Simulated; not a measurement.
## NaCrO2 (R-3m): phonons up a ladder of methods

Aim: how much do the phonons of NaCrO2 (R-3m) hang on the functional and the potentials, and what does each cost?

Calculated with an electronic-structure code; DFT PBEsol, scalar-relativistic, plane waves, PAW; PAW set soft_1, in the first sound run; inputs show where later runs differ.

## (1) Starting point

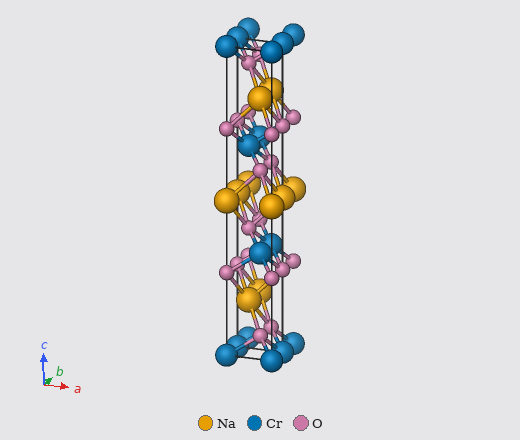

The cell as given, slightly off an axis (sodium orange, chromium blue, oxygen pink). 1×2×1 cells are drawn. This picture shows the conventional cell, with its axes. Bonds to atoms that aren't drawn are left out. Some periodic images of atoms are drawn too.

## (2) A magnetic order at the starting cell, 4 atoms

Phonons depend on the magnetic state, so simple orders are compared first, at the starting cell. This run starts ferromagnetic.

The input, input.yaml:

```yaml
crystal:
  lattice:
    - [1.4954021916, 0.8633708578, 5.2541103959]
    - [-1.4954021916, 0.8633708578, 5.2541103959]
    - [0.0, -1.7267417157, 5.2541103959]
  atoms:
    - { symbol: Na, position: [0.5, 0.5, 0.5] }
    - { symbol: Cr, position: [0.0, 0.0, 0.0], spin: 3.0 }
    - { symbol: O, position: [0.26719628, 0.26719628, 0.26719628] }
    - { symbol: O, position: [0.73280372, 0.73280372, 0.73280372] }
kpoints:
  mp_grid: { grid: [12, 12, 12] }
hamiltonian:
  xc: pbesol
  pseudopotentials: { kind: paw, paw: { folder: soft_1 }, xc_functional: pbe }
scf:
  occupations: { method: gaussian, width: 0.05 }
  max_iter: 100
output:
  forces: true
  stress: true
  eigenvalues: true
  populations: true
magnetization:
  spin_polarized: true
```

On the command line:

```sh
> dft run input.yaml --threads 8 --pin off --max-ram 16384MiB --backend cpu --events-out ev --progress --plain --runs-dir out
```

Numbers of over 12 decimals in the logs are rounded to 6 here.

Output:

```text
[...]
k-point 188 ↓: bands = [... 14 lower, 7.9954, 7.9954, 12.3412, 12.3412, 13.0714, 14.5428, 14.5428, 15.6282, ... 1 higher]
--- Löwdin populations: 4 sites ---
  site symbol       q [e]    m [muB]
     0     Na      8.2627     0.0167
     1     Cr     12.9077     2.8791
     2      O      6.8392     0.0364
     3      O      6.8392     0.0364
  spilling = 0.004319 (of n_electrons = 35.000000)
[key lines of the parts left out:]
SCF converged after 10 iterations
Magnetization: 3.0000 μB (19.0000 up, 16.0000 down)
Free energy (F): -5949.296808 eV
Fermi energy:    11.129327 eV
P = ⅓ Tr σ = -1.9009 GPa (-19.009 kbar)
```

It took 6.1 s on 8 threads of Intel Xeon at 2.70GHz, shared host; peak memory 0.62 GiB; 32 s of CPU time.

This step gave:

| Quantity | Value |
| --- | --- |
| magnetization | 3.000 μB |
| absolute magnetization | 3.053 μB |
| site moments | 2.59e-4, 2.420, 0.02079, 0.02079 μB |
| pressure | -1.901 GPa |
| gap on the k-mesh | 1.192 eV |
| volume per atom | 10.18 Å³ |
| gap by spin | 1.501, 3.661 eV |
| direct gap on mesh | 1.393 eV |

At this level the gap is 1.19 eV on the k-mesh of the self-consistent run, which can miss the band edges. The cell carries a net spin moment of 3.00 μB and an absolute one of 3.05 μB.

## (3) A magnetic order at the starting cell, 8 atoms

Phonons depend on the magnetic state, so simple orders are compared first, at the starting cell. This run starts antiferromagnetic, q = (0.5, 0.5, 0.5).

System of this step: NaCrO2 (R-3m). It takes space group R-3m (No. 166, trigonal). The conventional cell has a = 2.991 Å, b = 2.991 Å, c = 15.762 Å, α = 90.00°, β = 90.00°, γ = 120.00°. Nearest to Na lie 6 O at 2.34 Å. Nearest to Cr lie 6 O at 2.02 Å. O has 3 Cr at 2.02 Å and 3 Na at 2.34 Å nearest. Farther neighbours and most contacts between anions are not listed.

input.yaml, the sections that differ from step 2:

```yaml
crystal:
  lattice:
    - [1.4954021916, 2.5901125735, 0.0]
    - [-1.4954021916, 2.5901125735, 0.0]
    - [0.0, 1.7267417156, 10.5082207918]
  atoms:
    - { symbol: Na, position: [0.75, 0.75, 0.75] }
    - { symbol: Na, position: [0.25, 0.25, 0.25] }
    - { symbol: Cr, position: [0.0, 0.0, 0.0], spin: 3.0 }
    - { symbol: Cr, position: [0.5, 0.5, 0.5], spin: -3.0 }
    - { symbol: O, position: [0.86640186, 0.86640186, 0.40079442] }
    - { symbol: O, position: [0.36640186, 0.36640186, 0.90079442] }
    - { symbol: O, position: [0.63359814, 0.63359814, 0.09920558] }
    - { symbol: O, position: [0.13359814, 0.13359814, 0.59920558] }
# kpoints, hamiltonian, scf, output, magnetization: as in step 2
```

Output:

```text
[...]
Crystal: 8 atoms, lattice volume = 81.402 Å³
Basis set: ecut = 420 eV, 1559 PW (Γ), exchange–correlation on 40×40×144 points (8 copies of the dense FFT grid, shifted against one another)
Bands: 46, of which v1, the nominal top of the filled ones, is band 35 counted from 1 (34 counted from 0)
Symmetry: 12 space group operations
[...]
--- Löwdin populations: 8 sites ---
  site symbol       q [e]    m [muB]
     0     Na      8.2626     0.0000
     1     Na      8.2626     0.0000
     2     Cr     12.9079     2.8769
     3     Cr     12.9079    -2.8769
     4      O      6.8391    -0.0363
     5      O      6.8391     0.0363
     6      O      6.8391     0.0363
     7      O      6.8391    -0.0363
  spilling = 0.004319 (of n_electrons = 70.000000)
[key lines of the parts left out:]
SCF converged after 11 iterations
Magnetization: 0.0000 μB (35.0000 up, 35.0000 down)
Free energy (F): -11898.594004 eV
Fermi energy:    11.158453 eV
P = ⅓ Tr σ = -1.9239 GPa (-19.239 kbar)
```

Elapsed: 16 s, on 8 threads; peak memory 1.2 GiB.

At this level the gap is 1.38 eV on the k-mesh of the self-consistent run, which can miss the band edges. The cell carries a net spin moment of 0.00 μB and an absolute one of 6.09 μB, so the moments cancel.

## (4) A magnetic order at the starting cell, 8 atoms (run 2)

Phonons depend on the magnetic state, so simple orders are compared first, at the starting cell. This run starts antiferromagnetic, q = (0, 0, 0.5).

input.yaml, the sections that differ from step 3:

```yaml
crystal:
  lattice:
    - [2.9908043832, 0.0, 0.0]
    - [0.0, 5.180225147, 0.0]
    - [1.4954021916, 0.8633708578, 5.2541103959]
  atoms:
    - { symbol: Na, position: [0.25, 0.75, 0.5] }
    - { symbol: Na, position: [0.75, 0.25, 0.5] }
    - { symbol: Cr, position: [0.0, 0.0, 0.0], spin: 3.0 }
    - { symbol: Cr, position: [0.5, 0.5, 0.0], spin: -3.0 }
    - { symbol: O, position: [0.59920558, 0.86640186, 0.80158884] }
    - { symbol: O, position: [0.09920558, 0.36640186, 0.80158884] }
    - { symbol: O, position: [0.90079442, 0.63359814, 0.19841116] }
    - { symbol: O, position: [0.40079442, 0.13359814, 0.19841116] }
kpoints:
  mp_grid: { grid: [10, 6, 10] }
# hamiltonian, scf, output, magnetization: as in step 3
```

Output:

```text
[...]
Crystal: 8 atoms, lattice volume = 81.402 Å³
Basis set: ecut = 420 eV, 1583 PW (Γ), exchange–correlation on 40×72×80 points (8 copies of the dense FFT grid, shifted against one another)
Bands: 46, of which v1, the nominal top of the filled ones, is band 35 counted from 1 (34 counted from 0)
Symmetry: 4 space group operations
[...]
--- Löwdin populations: 8 sites ---
  site symbol       q [e]    m [muB]
     0     Na      8.2628     0.0000
     1     Na      8.2628     0.0000
     2     Cr     12.9165     2.7453
     3     Cr     12.9165    -2.7453
     4      O      6.8349     0.0112
     5      O      6.8349    -0.0112
     6      O      6.8349    -0.0112
     7      O      6.8349     0.0112
  spilling = 0.004312 (of n_electrons = 70.000000)
[key lines of the parts left out:]
SCF converged after 11 iterations
Magnetization: 0.0000 μB (35.0000 up, 35.0000 down)
Free energy (F): -11898.696460 eV
Fermi energy:    11.217782 eV
P = ⅓ Tr σ = -3.2512 GPa (-32.512 kbar)
```

It took 15 s on 8 threads; peak memory 1.1 GiB.

The cell carries a net spin moment of 0.00 μB and an absolute one of 5.95 μB, so the moments cancel.

## (5) A magnetic order at the starting cell, 8 atoms (run 3)

Phonons depend on the magnetic state, so simple orders are compared first, at the starting cell. This run starts antiferromagnetic, q = (0.5, 0.5, 0).

input.yaml, the sections that differ from step 4:

```yaml
crystal:
  lattice:
    - [2.9908043832, 0.0, 0.0]
    - [0.0, 5.180225147, 0.0]
    - [0.0, -1.7267417157, 5.2541103959]
  atoms:
    - { symbol: Na, position: [0.0, 0.5, 0.5] }
    - { symbol: Na, position: [0.5, 0.0, 0.5] }
    - { symbol: Cr, position: [0.0, 0.0, 0.0], spin: 3.0 }
    - { symbol: Cr, position: [0.5, 0.5, 0.0], spin: -3.0 }
    - { symbol: O, position: [0.0, 0.26719628, 0.80158884] }
    - { symbol: O, position: [0.5, 0.76719628, 0.80158884] }
    - { symbol: O, position: [0.0, 0.73280372, 0.19841116] }
    - { symbol: O, position: [0.5, 0.23280372, 0.19841116] }
kpoints:
  mp_grid: { grid: [10, 6, 6] }
# hamiltonian, scf, output, magnetization: as in step 4
```

Output:

```text
[...]
Crystal: 8 atoms, lattice volume = 81.402 Å³
Basis set: ecut = 420 eV, 1601 PW (Γ), exchange–correlation on 40×72×80 points (8 copies of the dense FFT grid, shifted against one another)
Bands: 46, of which v1, the nominal top of the filled ones, is band 35 counted from 1 (34 counted from 0)
Symmetry: 4 space group operations
[...]
--- Löwdin populations: 8 sites ---
  site symbol       q [e]    m [muB]
     0     Na      8.2625    -0.0070
     1     Na      8.2625     0.0070
     2     Cr     12.9165     2.7456
     3     Cr     12.9165    -2.7456
     4      O      6.8350    -0.0113
     5      O      6.8350     0.0113
     6      O      6.8350    -0.0113
     7      O      6.8350     0.0113
  spilling = 0.004315 (of n_electrons = 70.000000)
[key lines of the parts left out:]
SCF converged after 11 iterations
Magnetization: 0.0000 μB (35.0000 up, 35.0000 down)
Free energy (F): -11898.695351 eV
Fermi energy:    11.266508 eV
P = ⅓ Tr σ = -3.2426 GPa (-32.426 kbar)
```

The job ended after 11 s (8 threads; peak memory 0.94 GiB; 61 s of CPU time).

The cell carries a net spin moment of 0.00 μB and an absolute one of 5.95 μB, so the moments cancel.

## (6) Side by side

Times are for 8 threads of Intel Xeon at 2.70GHz, shared host. The series side by side:

```
no.    k-mesh  magnetization (μB)  absolute magnetization (μB)  pressure (GPa)  gap on the k-mesh (eV)  direct gap on mesh (eV)   time  memory (GiB)
  1  12×12×12               3.000                        3.053          -1.901                   1.192                    1.393  6.1 s          0.62
  2  12×12×12                   0                        6.090          -1.924                   1.383                    1.512   16 s           1.2
  3   10×6×10                   0                        5.950          -3.251                   1.558                    1.558   15 s           1.1
  4    10×6×6                   0                        5.952          -3.243                   1.519                    1.523   11 s          0.94
```

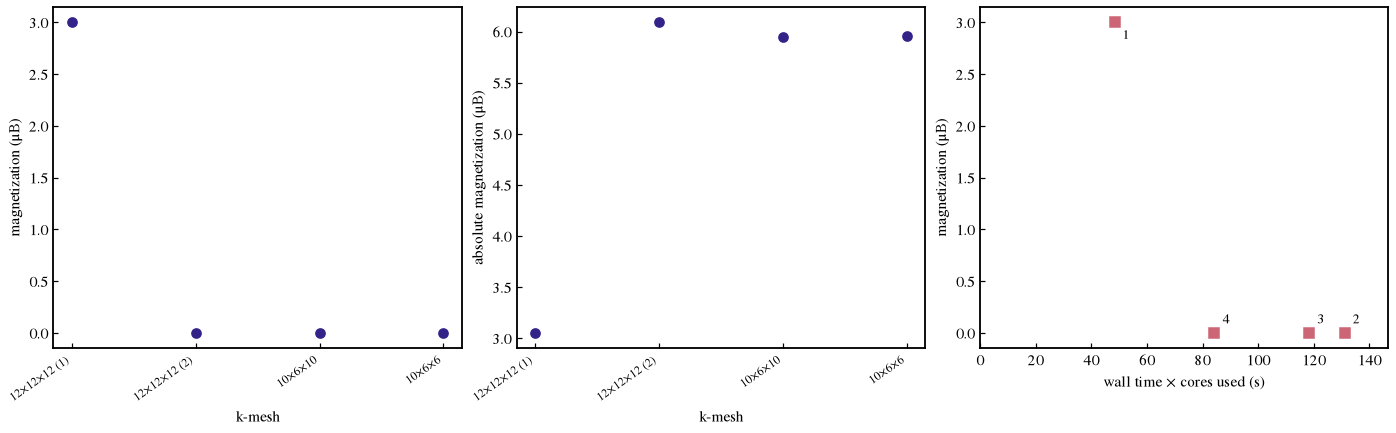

The series as plots; the last panel sets the first result against cost, with the runs numbered as in the table.

## (7) The orders compared

An antiferromagnetic start is carried into the relaxation if it ends more than 3 meV per atom below the ferromagnetic start.

Numbers from this step:

```
start carried on : antiferromagnetic, q = (0, 0, 0.5)
```

Orders, by row:

```
                        starting order  atoms  energy from the first start (meV/atom)  largest moment (μB)  gap on mesh (eV)  net moment of the cell (μB)  order kept
                         ferromagnetic      4                                       0                 2.42              1.19                            3         yes
antiferromagnetic, q = (0.5, 0.5, 0.5)      8                                       0                 2.42              1.38                            0         yes
    antiferromagnetic, q = (0, 0, 0.5)      8                                   -12.9                 2.33              1.56                            0         yes
  antiferromagnetic, q = (0.5, 0.5, 0)      8                                   -12.7                 2.33              1.52                            0         yes
```

The start carried on is the antiferromagnetic, q = (0, 0, 0.5) one.

(Part 1 of 5 ends here.)

[Logs are printed without paths, hosts, clocks, repeated set-up lines and the standing remarks that a program may print on its own settings, such as how far it seeks lower states.]

[Hosts, paths, dates, database ids (printed as entryN), source tags and the programs' standing remarks are cut or masked in the printed files.]
